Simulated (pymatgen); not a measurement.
# Two forms of SrAl₂Cl₈ told apart by their powder lines

SrAl₂Cl₈ is shown here in two structures: monoclinic P2/c with a = 7.297 Å, b = 7.021 Å, c = 12.688 Å and β = 94.4°, and tetragonal I4₁/acd with a = 11.411 Å and c = 20.545 Å; both cells were computed by DFT. Both patterns are computed, not measured: kinematic X-ray intensities for Cu Kα radiation (1.5418 Å) from 1° to 30°, with B factors of 0.5 to 0.7 Å² and neutral spherical atoms. Lines under 1 % of the strongest are left out.

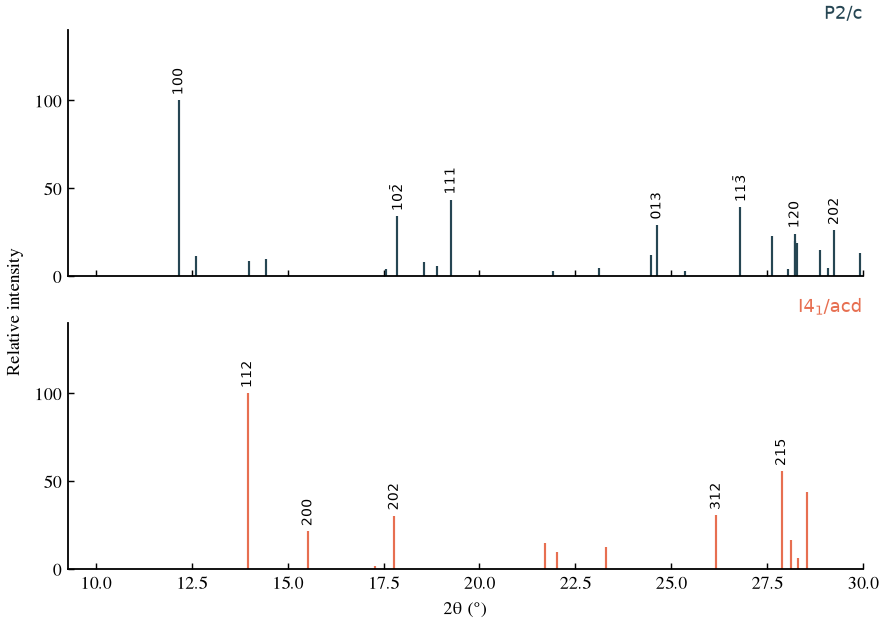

A line at 12.16° (100 %) points to P2/c: I4₁/acd has none within 0.6° of it. A line at 26.18° (31 %) points to I4₁/acd: P2/c has none within 0.6° of it. The P2/c form takes 29.5 Å³ an atom, the I4₁/acd form 30.4 Å³. The simulation doesn't tell which of the two is stable.

Run times and hardware (pymatgen, X-ray powder pattern, SrAl2Cl8): 2 runs, 1.4 to 1.5 s each, on 1 thread of Arm Neoverse V1, shared host.
